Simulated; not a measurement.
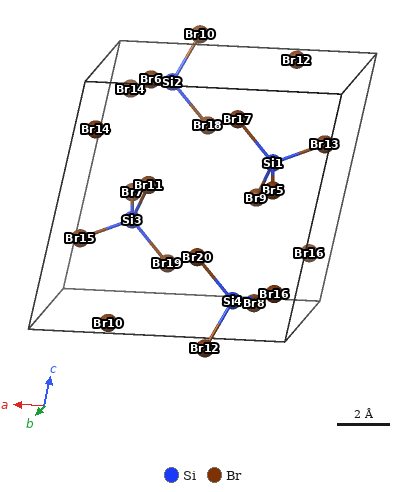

Figure 1. The input geometry (ball-and-stick view of the cell of the calculation, seen at an oblique angle; bonded neighbours outside the cell are drawn too; atoms are numbered from 1 in the order of the input). Near neighbours in the crystal (not all of them lie inside the picture): Si has 4 Br at 2.17 Å; Br has 1 Si at 2.17 Å.

Run report: SiBr4, geometry relaxation (part 1 of 3)

System: SiBr4 (20 atoms in the cell).
Method: DFT, r2SCAN, plane-wave PAW, default files, scalar-relativistic, no spin polarisation.

The structure derives from an entry of the Crystallography Open Database. It belongs to a series of runs on one base structure; here: functional r2SCAN, ions relaxed at fixed cell. Figures and captions count atoms from 1; the log counts them from 0 in places.

**What the program printed**
```
Warning: output.stress: scf.convergence.dr2_threshold = 1e-7 eV (the SCF's general default) is looser than the 2e-9 eV advised for a printed stress (1e-10 eV for each atom of the cell: 20). What an SCF threshold leaves in a stress goes as its square root, and in the free energy as the threshold itself, and one threshold admits the most on a small cell: of the crystals measured, under no hybrid functional and no lock of the moments, on runs that ended without the residual-converged pass, on stresses that held no estimate of that error, the worst erred by over 100 MPa in a component at 1e-7 eV an atom and by under 5 at 1e-10. Every solve of this run answers to scf.convergence.dr2_threshold, and the tensor of one is reported: a single SCF on the reported geometry and on this run's grids (its basis.xc_grid and basis.ecutrho_ratio typed), with scf.convergence.dr2_threshold at 2e-9 eV or tighter, prints it and tightens no other solve. Else set scf.convergence.dr2_threshold to 2e-9 eV or tighter. The threshold is an SCF's pass mark: one that does not reach it within its budget of iterations ends unconverged, or closes short of it on a stop that the run arms, and scf.convergence.dr2_threshold's page says what that costs each kind of run
Engine: dft, aarch64-unknown-linux-gnu
Pseudopotentials: kind: paw
Pseudopotential: Si, paw, valence charge 4, recommended cutoff 500 eV (meta_gga), Si.paw
Pseudopotential: Br, paw, valence charge 7, recommended cutoff 500 eV (meta_gga), Br.paw
Functional definition: r2SCAN
  parameter k0 = 0.174
  parameter k1 = 0.065
  parameter a1 = 4.9479
  exchange = r2scan_x(k0 = k0, k1 = k1, a1 = a1)
  correlation = r2scan_c
Crystal: 20 atoms, lattice volume = 678.163 Å³
Basis set: ecut = 500 eV, 17233 PW (Γ), exchange–correlation on 300×200×300 points (64 copies of the dense FFT grid, shifted against one another)
Bands: 84, of which v1, the nominal top of the filled ones, is band 64 counted from 1 (63 counted from 0)
Symmetry: 4 space group operations
Space group: P21/c (ITA 14), of the structure as read, at distance tolerance 8.8e-5 Å
k-points: 15 of 36
Non-local potential: Si, projectors of the file, l = 0: 2, l = 1: 2, l = 2: 2
Non-local potential: Br, projectors of the file, l = 0: 2, l = 1: 2, l = 2: 2
PAW form: soft (Blöchl's): semilocal exchange-correlation on the pseudo side does not see the compensation charge
PAW frozen core: Si, regenerated for the run's functional (the file was generated under x = pbe(κ = 0.804, μ = 0.2195149727645171), c = pbe(β = 0.06672455060314922))
PAW frozen core: Br, regenerated for the run's functional (the file was generated under x = pbe(κ = 0.804, μ = 0.2195149727645171), c = pbe(β = 0.06672455060314922))
PAW one-centre angular grid: Si, 302 points (default); XC on 160 Gauss nodes
PAW one-centre angular grid: Br, 302 points (default); XC on 160 Gauss nodes
Initial density: superposition of atomic densities (neutral atoms: chi_scale 0, normalization atom), corrected by the library's trained network
Initial wavefunctions: pseudopotential atomic-orbital guess
Functional: x = r2scan, c = r2scan; τ floored in thin density (d = 2e-4 eV/Å³)
SCF iter   1: F=—  HF=-47260.092327 eV  |F-HF|=—  |Δ(HF+E_count)|=         —  Δρ=3.35e-3  dr2=2.30e-1  dr2_τ=1.65e-1  ethr=1.77e-3  ⟨swp⟩=8.9  Hψ=6739  notcnv=0  defer=52
preconditioner: auto → Resta (q_TF=auto, 2.066 Å⁻¹)  ε∞=2.9  [insulator: Δε(μ)=4.930 eV  Ē_g=11.846 eV  σ=0.010 eV  W_gap=1.00  n_scr=96 (ndim 8)  ℏωp=16.1 eV  f_vac=0.036  D(μ)=0.00/eV (n_scr^D=0)  ε∞_Penn≈2.9]
SCF iter   2: F=—  HF=-47260.201528 eV  |F-HF|=—  |Δ(HF+E_count)|=   1.09e-1  Δρ=1.46e-3  dr2=2.04e-2  dr2_τ=8.35e-4  ethr=1.80e-4  ⟨swp⟩=2.9  Hψ=2265  notcnv=0  defer=240
SCF iter   3: F=—  HF=-47260.201545 eV  |F-HF|=—  |Δ(HF+E_count)|=   1.63e-5  Δρ=5.32e-4  dr2=1.35e-3  dr2_τ=2.93e-5  ethr=1.59e-5  ⟨swp⟩=2.9  Hψ=1896  notcnv=0  defer=240
SCF iter   4: F=—  HF=-47260.201007 eV  |F-HF|=—  |Δ(HF+E_count)|=   5.37e-4  Δρ=7.79e-5  dr2=2.78e-5  dr2_τ=7.77e-7  ethr=1.06e-6  ⟨swp⟩=2.0  Hψ=1828  notcnv=0  defer=240
iter 5 did not close the SCF: its close was put off for the readings that it lacked (scf_convergence_deferred on its scf_iter line)
SCF iter   5: F=-47260.201042 eV  HF=-47260.201042 eV  |F-HF|=6.52e-7  |Δ(HF+E_count)|=   3.43e-5  Δρ=1.50e-5  dr2=1.66e-6  dr2_τ=6.60e-8  ethr=2.17e-8  ⟨swp⟩=2.7  Hψ=1846  notcnv=0  defer=240
SCF iter   6: F=-47260.201042 eV  HF=-47260.201042 eV  |F-HF|=2.25e-8  |Δ(HF+E_count)|=   8.94e-7  Δρ=2.53e-6  dr2=6.93e-8  dr2_τ=2.50e-9  ethr=1.29e-9  ⟨swp⟩=8.1  Hψ=9711  notcnv=0
SCF 1 converged in 6 iterations: F = -47260.201042 eV  dr2 = 6.93e-8
  greatest PAW one-centre occupation: 0.916 electrons in one spin orbital (limit 2), on the Br atom at site 15 (counted from 0), in its partial waves of l = 0
relax step   1: F+E_penalty+E_count = -47260.20104244 eV  Δ(F+E_penalty+E_count) = +0.000e0 eV  max|allowed force component| = 3.747e-1 eV/Å  Δτ_max = 0.0000 Å  (6 SCF iters, dr2 threshold 1.00e-5 eV, accepted)
Initial density: handed on by an earlier stage of this run
Initial wavefunctions: those handed on with the density
iter 1 solved again at ethr=3.87e-4 eV; its pass at ethr=3.10e-3 eV (dr2=4.95e-1 eV) is discarded
SCF iter   1: F=—  HF=-47259.753961 eV  |F-HF|=—  |Δ(HF+E_count)|=         —  Δρ=1.09e-2  dr2=4.97e-1  dr2_τ=3.57e0  ethr=3.87e-4  ⟨swp⟩=1.7  Hψ=6346  notcnv=0  defer=221
preconditioner: auto → Resta (q_TF=auto, 2.066 Å⁻¹)  ε∞=2.9  [insulator: Δε(μ)=4.569 eV  Ē_g=11.597 eV  σ=0.010 eV  W_gap=1.00  n_scr=96 (ndim 8)  ℏωp=16.1 eV  f_vac=0.040  D(μ)=0.00/eV (n_scr^D=0)  ε∞_Penn≈2.9]
SCF iter   2: F=—  HF=-47260.165609 eV  |F-HF|=—  |Δ(HF+E_count)|=   4.12e-1  Δρ=5.81e-3  dr2=1.06e-1  dr2_τ=4.44e-3  ethr=3.87e-4  ⟨swp⟩=3.0  Hψ=2100  notcnv=0  defer=221
SCF iter   3: F=—  HF=-47260.196655 eV  |F-HF|=—  |Δ(HF+E_count)|=   3.10e-2  Δρ=1.73e-3  dr2=1.30e-2  dr2_τ=6.34e-4  ethr=8.31e-5  ⟨swp⟩=3.0  Hψ=1891  notcnv=0  defer=240
SCF iter   4: F=—  HF=-47260.201602 eV  |F-HF|=—  |Δ(HF+E_count)|=   4.95e-3  Δρ=2.60e-4  dr2=7.71e-4  dr2_τ=1.78e-5  ethr=1.02e-5  ⟨swp⟩=3.3  Hψ=1937  notcnv=0  defer=240
SCF iter   5: F=—  HF=-47260.201050 eV  |F-HF|=—  |Δ(HF+E_count)|=   5.53e-4  Δρ=6.40e-5  dr2=4.52e-5  dr2_τ=1.05e-6  ethr=6.02e-7  ⟨swp⟩=2.0  Hψ=1954  notcnv=0  defer=240
SCF iter   6: F=-47260.201078 eV  HF=-47260.201079 eV  |F-HF|=1.50e-6  |Δ(HF+E_count)|=   2.98e-5  Δρ=1.64e-5  dr2=3.65e-6  dr2_τ=2.19e-7  ethr=6.85e-9  ⟨swp⟩=11.8  Hψ=12089  notcnv=0
SCF 2 converged in 6 iterations: F = -47260.201078 eV  dr2 = 3.65e-6
  greatest PAW one-centre occupation: 0.916 electrons in one spin orbital (limit 2), on the Br atom at site 19 (counted from 0), in its partial waves of l = 0
relax step   2: F+E_penalty+E_count = -47260.20107780 eV  Δ(F+E_penalty+E_count) = -3.536e-5 eV  max|allowed force component| = 8.842e-2 eV/Å  Δτ_max = 0.1945 Å  (6 SCF iters, dr2 threshold 8.77e-6 eV, accepted)
SCF iter   1: F=—  HF=-47260.054857 eV  |F-HF|=—  |Δ(HF+E_count)|=         —  Δρ=6.55e-3  dr2=1.57e-1  dr2_τ=1.33e0  ethr=1.42e-3  ⟨swp⟩=5.0  Hψ=3919  notcnv=0  defer=240
preconditioner: auto → Resta (q_TF=auto, 2.066 Å⁻¹)  ε∞=2.9  [insulator: Δε(μ)=4.668 eV  Ē_g=11.672 eV  σ=0.010 eV  W_gap=1.00  n_scr=96 (ndim 8)  ℏωp=16.1 eV  f_vac=0.031  D(μ)=0.00/eV (n_scr^D=0)  ε∞_Penn≈2.9]
SCF iter   2: F=—  HF=-47260.262161 eV  |F-HF|=—  |Δ(HF+E_count)|=   2.07e-1  Δρ=3.57e-3  dr2=3.88e-2  dr2_τ=1.85e-3  ethr=1.23e-4  ⟨swp⟩=3.0  Hψ=2535  notcnv=0  defer=240
SCF iter   3: F=—  HF=-47260.275098 eV  |F-HF|=—  |Δ(HF+E_count)|=   1.29e-2  Δρ=7.63e-4  dr2=3.52e-3  dr2_τ=2.19e-4  ethr=3.03e-5  ⟨swp⟩=3.0  Hψ=2040  notcnv=0  defer=240
SCF iter   4: F=—  HF=-47260.276030 eV  |F-HF|=—  |Δ(HF+E_count)|=   9.31e-4  Δρ=1.50e-4  dr2=1.75e-4  dr2_τ=6.53e-6  ethr=2.75e-6  ⟨swp⟩=3.1  Hψ=1801  notcnv=0  defer=240
SCF iter   5: F=—  HF=-47260.275416 eV  |F-HF|=—  |Δ(HF+E_count)|=   6.13e-4  Δρ=3.72e-5  dr2=1.27e-5  dr2_τ=3.68e-7  ethr=1.37e-7  ⟨swp⟩=2.0  Hψ=1728  notcnv=0  defer=240
SCF iter   6: F=—  HF=-47260.275428 eV  |F-HF|=—  |Δ(HF+E_count)|=   1.16e-5  Δρ=7.83e-6  dr2=8.78e-7  dr2_τ=3.66e-8  ethr=9.89e-9  ⟨swp⟩=2.1  Hψ=1875  notcnv=0  defer=240
SCF iter   7: F=-47260.275428 eV  HF=-47260.275428 eV  |F-HF|=1.71e-8  |Δ(HF+E_count)|=   7.71e-8  Δρ=2.05e-6  dr2=4.50e-8  dr2_τ=2.39e-9  ethr=3.82e-10  ⟨swp⟩=10.0  Hψ=9150  notcnv=0
SCF 3 converged in 7 iterations: F = -47260.275428 eV  dr2 = 4.50e-8
relax step   3: F+E_penalty+E_count = -47260.27542814 eV  Δ(F+E_penalty+E_count) = -7.435e-2 eV  max|allowed force component| = 9.112e-2 eV/Å  Δτ_max = 0.1123 Å  (7 SCF iters, dr2 threshold 4.89e-7 eV, accepted)
SCF iter   1: F=—  HF=-47260.251065 eV  |F-HF|=—  |Δ(HF+E_count)|=         —  Δρ=1.53e-3  dr2=1.16e-2  dr2_τ=1.67e-1  ethr=1.21e-4  ⟨swp⟩=5.4  Hψ=3570  notcnv=0  defer=240
preconditioner: auto → Resta (q_TF=auto, 2.066 Å⁻¹)  ε∞=2.9  [insulator: Δε(μ)=4.688 eV  Ē_g=11.695 eV  σ=0.010 eV  W_gap=1.00  n_scr=96 (ndim 8)  ℏωp=16.1 eV  f_vac=0.029  D(μ)=0.00/eV (n_scr^D=0)  ε∞_Penn≈2.9]
SCF iter   2: F=—  HF=-47260.282271 eV  |F-HF|=—  |Δ(HF+E_count)|=   3.12e-2  Δρ=8.70e-4  dr2=3.13e-3  dr2_τ=8.92e-5  ethr=9.04e-6  ⟨swp⟩=3.0  Hψ=2535  notcnv=0  defer=240
SCF iter   3: F=—  HF=-47260.282761 eV  |F-HF|=—  |Δ(HF+E_count)|=   4.89e-4  Δρ=1.61e-4  dr2=1.84e-4  dr2_τ=2.18e-5  ethr=2.45e-6  ⟨swp⟩=2.9  Hψ=2014  notcnv=0  defer=240
SCF iter   4: F=—  HF=-47260.282179 eV  |F-HF|=—  |Δ(HF+E_count)|=   5.81e-4  Δρ=5.54e-5  dr2=1.61e-5  dr2_τ=6.49e-7  ethr=1.44e-7  ⟨swp⟩=2.0  Hψ=1734  notcnv=0  defer=240
SCF iter   5: F=—  HF=-47260.282208 eV  |F-HF|=—  |Δ(HF+E_count)|=   2.87e-5  Δρ=1.07e-5  dr2=1.48e-6  dr2_τ=6.81e-8  ethr=1.26e-8  ⟨swp⟩=2.0  Hψ=1980  notcnv=0  defer=240
SCF iter   6: F=-47260.282209 eV  HF=-47260.282209 eV  |F-HF|=1.20e-7  |Δ(HF+E_count)|=   9.02e-7  Δρ=3.17e-6  dr2=9.26e-8  dr2_τ=5.37e-9  ethr=4.05e-10  ⟨swp⟩=10.7  Hψ=9610  notcnv=0
SCF 4 converged in 6 iterations: F = -47260.282209 eV  dr2 = 9.26e-8
relax step   4: F+E_penalty+E_count = -47260.28220889 eV  Δ(F+E_penalty+E_count) = -6.781e-3 eV  max|allowed force component| = 1.022e-1 eV/Å  Δτ_max = 0.0422 Å  (6 SCF iters, dr2 threshold 5.19e-7 eV, accepted)
SCF iter   1: F=—  HF=-47260.281841 eV  |F-HF|=—  |Δ(HF+E_count)|=         —  Δρ=4.01e-4  dr2=1.29e-3  dr2_τ=6.13e-3  ethr=4.46e-6  ⟨swp⟩=4.2  Hψ=3530  notcnv=0  defer=240
preconditioner: auto → Resta (q_TF=auto, 2.066 Å⁻¹)  ε∞=2.9  [insulator: Δε(μ)=4.689 eV  Ē_g=11.698 eV  σ=0.010 eV  W_gap=1.00  n_scr=96 (ndim 8)  ℏωp=16.1 eV  f_vac=0.029  D(μ)=0.00/eV (n_scr^D=0)  ε∞_Penn≈2.9]
SCF iter   2: F=—  HF=-47260.283845 eV  |F-HF|=—  |Δ(HF+E_count)|=   2.00e-3  Δρ=2.45e-4  dr2=3.38e-4  dr2_τ=7.43e-6  ethr=1.01e-6  ⟨swp⟩=2.0  Hψ=2471  notcnv=0  defer=240
SCF iter   3: F=—  HF=-47260.283867 eV  |F-HF|=—  |Δ(HF+E_count)|=   2.19e-5  Δρ=4.60e-5  dr2=2.04e-5  dr2_τ=1.03e-6  ethr=2.64e-7  ⟨swp⟩=3.0  Hψ=2053  notcnv=0  defer=240
SCF iter   4: F=-47260.283879 eV  HF=-47260.283878 eV  |F-HF|=1.18e-6  |Δ(HF+E_count)|=   1.11e-5  Δρ=1.33e-5  dr2=1.15e-6  dr2_τ=3.43e-8  ethr=8.15e-9  ⟨swp⟩=11.0  Hψ=11764  notcnv=0
SCF 5 converged in 4 iterations: F = -47260.283879 eV  dr2 = 1.15e-6
  Residual-converged pass: ⟨swp⟩=1.0  Hψ=1320  notcnv=0  max |occ|·‖R‖ = 7.0e-9 eV (tolerance 1.0e-8 eV)  dr2=1.15e-6  dr2_τ=3.43e-8  dr2_onsite=1.57e-8  max |Δocc| = 0.0e0
relax step   5: F+E_penalty+E_count = -47260.28387942 eV  Δ(F+E_penalty+E_count) = -1.671e-3 eV  max|allowed force component| = 1.363e-2 eV/Å  Δτ_max = 0.0085 Å  (4 SCF iters, dr2 threshold 1.04e-5 eV, accepted)
iter 1 solved again at ethr=8.98e-10 eV; its pass at ethr=3.10e-3 eV (dr2=1.15e-6 eV) is discarded
SCF iter   1: F=—  HF=-47260.283878 eV  |F-HF|=—  |Δ(HF+E_count)|=         —  Δρ=1.33e-5  dr2=1.15e-6  dr2_τ=3.43e-8  ethr=8.98e-10  ⟨swp⟩=1.0  Hψ=3030  notcnv=0  defer=240
preconditioner: auto → Resta (q_TF=auto, 2.066 Å⁻¹)  ε∞=2.9  [insulator: Δε(μ)=4.688 eV  Ē_g=11.698 eV  σ=0.010 eV  W_gap=1.00  n_scr=96 (ndim 8)  ℏωp=16.1 eV  f_vac=0.029  D(μ)=0.00/eV (n_scr^D=0)  ε∞_Penn≈2.9]
SCF iter   2: F=—  HF=-47260.283879 eV  |F-HF|=—  |Δ(HF+E_count)|=   9.11e-7  Δρ=7.89e-6  dr2=4.44e-7  dr2_τ=1.07e-8  ethr=8.98e-10  ⟨swp⟩=2.0  Hψ=1680  notcnv=0  defer=240
SCF iter   3: F=-47260.283880 eV  HF=-47260.283880 eV  |F-HF|=7.39e-9  |Δ(HF+E_count)|=   5.19e-7  Δρ=8.09e-7  dr2=7.61e-9  dr2_τ=2.75e-10  ethr=7.81e-11  ⟨swp⟩=8.0  Hψ=8884  notcnv=0
SCF 6 converged in 3 iterations: F = -47260.283880 eV  dr2 = 7.61e-9
relax step   6: F+E_penalty+E_count = -47260.28387968 eV  Δ(F+E_penalty+E_count) = -2.561e-7 eV  max|allowed force component| = 1.334e-2 eV/Å  Δτ_max = 0.0000 Å  (3 SCF iters, accepted)
NSCF: frozen V_eff on 15 k-points
the band table was solved once a step of the walk had ended and its energy, with any forces and stress, was formed, with the checks that follow a solve (8447 applications of the Hamiltonian). They found nothing against the state; the energy, forces and stress were not computed again (output.eigenvalues in the input reference)
iter 1 solved again at ethr=6.02e-12 eV; its pass at ethr=3.10e-3 eV (dr2=7.71e-9 eV) is discarded
SCF iter   1: F=—  HF=-47260.283880 eV  |F-HF|=—  |Δ(HF+E_count)|=         —  Δρ=8.09e-7  dr2=7.61e-9  dr2_τ=2.75e-10  ethr=6.02e-12  ⟨swp⟩=2.0  Hψ=4464  notcnv=0
preconditioner: auto → Resta (q_TF=auto, 2.066 Å⁻¹)  ε∞=2.9  [insulator: Δε(μ)=4.688 eV  Ē_g=11.677 eV  σ=0.010 eV  W_gap=1.00  n_scr=96 (ndim 8)  ℏωp=16.1 eV  f_vac=0.029  D(μ)=0.00/eV (n_scr^D=0)  ε∞_Penn≈2.9]
SCF iter   2: F=-47260.283880 eV  HF=-47260.283880 eV  |F-HF|=3.19e-9  |Δ(HF+E_count)|=   5.22e-9  Δρ=5.08e-7  dr2=3.25e-9  dr2_τ=4.31e-11  ethr=5.94e-12  ⟨swp⟩=7.0  Hψ=6840  notcnv=0
SCF 7 converged in 2 iterations: F = -47260.283880 eV  dr2 = 3.25e-9
```

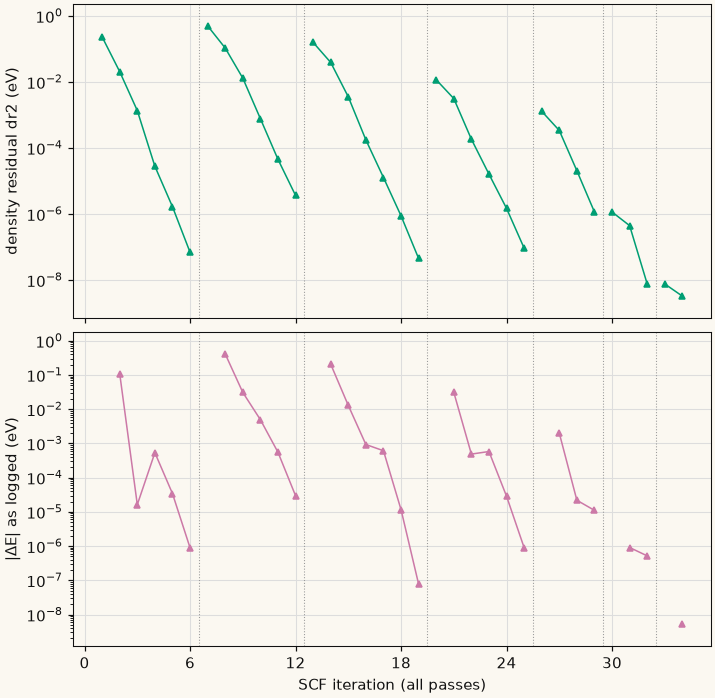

Figure 2. Convergence of the self-consistent field: density residual dr2 and size of the energy change against the SCF iteration. Dotted lines part the SCF passes that the log prints in full.

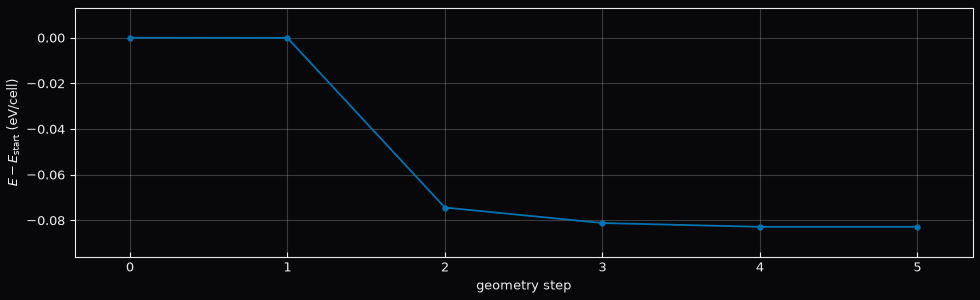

Figure 3. Progress of the relaxation, step by step (the first geometry is step 0 here and step 1 in the log).

Time and hardware: the run behind this (20 atoms in its input) took 6.1 min (wall time) on 4 threads of Arm Neoverse N1, with a peak memory of 3.5 GiB. Launch command: `dft run input.yaml --threads 4 --pin off --max-ram 8192MiB --backend cpu --events-out ev --progress --plain --runs-dir out`. The host was shared, and the program was a development build.
